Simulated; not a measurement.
# Absorption coefficient of CaO

Lime (CaO) in the cubic space group Fm3̄m; a = 4.813 Å. The program computed the response with PBE, from independent transitions between the bands, on a mesh of 12 × 12 × 12 k-points, with Gaussian lines of 0.25 eV full width. The curve follows from the dielectric function.

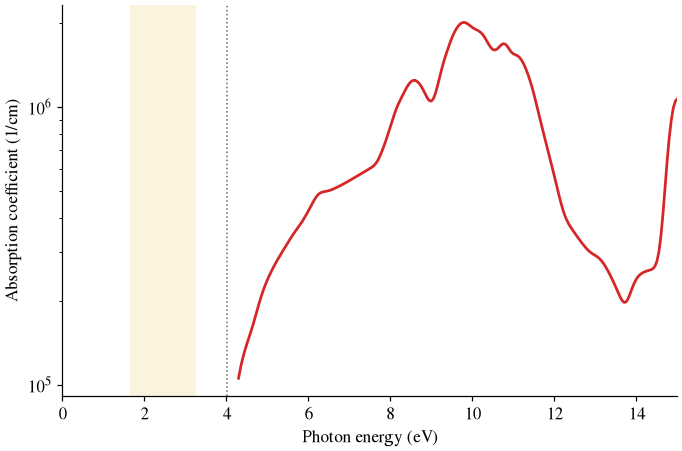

The dotted line marks the smallest vertical gap on the mesh, 4.03 eV. The absorption curve is drawn from 4.3 eV on, since nearer the gap the width of the lines shapes it. At 5.5 eV the coefficient is 330000 per cm, so the intensity falls to 1/e within 30.8 nm. Visible light is shaded. All of it lies below the calculated gap, so a perfect crystal would be colourless at this level.

Small bumps, above all near the onset, can be left over from the k-mesh. No excitons are included, and in a crystal with so wide a gap they dominate the measured onset. Local fields are left out too. The smallest gap of all, 3.66 eV on the mesh, is indirect; the weak absorption that sets in there needs phonons and is missing here. PBE as a rule gives too small gaps, so direct absorption probably starts at a higher energy in the real crystal.

The run (SCF and optical response, PBE, CaO, 2 atoms, k-mesh 8×8×8, cutoff 420 eV, dense mesh 12×12×12) took 4 s on 4 threads of Intel Xeon Platinum 8488C (Sapphire Rapids), shared host.
